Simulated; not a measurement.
The numbers below are computed, except where a source is named.
The uranium ion U80+, 12 electrons, occupied as [Ne] 3s2 (the NIST ground configuration). Code: a radial shooting solver on a logarithmic mesh with Libxc functionals. Model: Dirac Kohn-Sham, PBE, spin-unpolarised, spherical densities, finite nucleus; Fermi nuclear charge, rms radius 5.8571 fm.

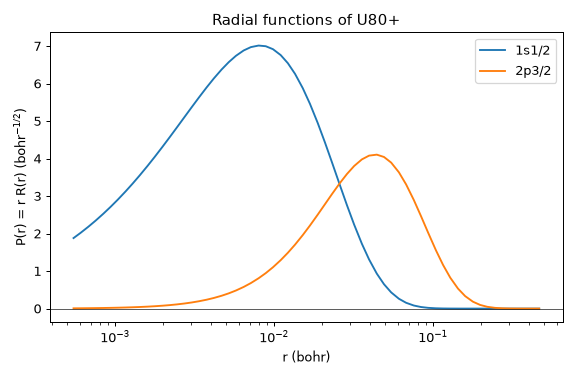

The figure shows P(r) = r R(r) (large component) for 1s1/2, 2p3/2. 1s1/2: eigenvalue -123700 eV, 0 radial nodes, <r> = 0.0137 bohr, 90 % of the charge inside 0.0253 bohr. 2p3/2: eigenvalue -24650 eV, 0 radial nodes, <r> = 0.0550 bohr, 90 % of the charge inside 0.0891 bohr.

The run behind this took 0.05 s of wall time on one thread (processor not recorded).
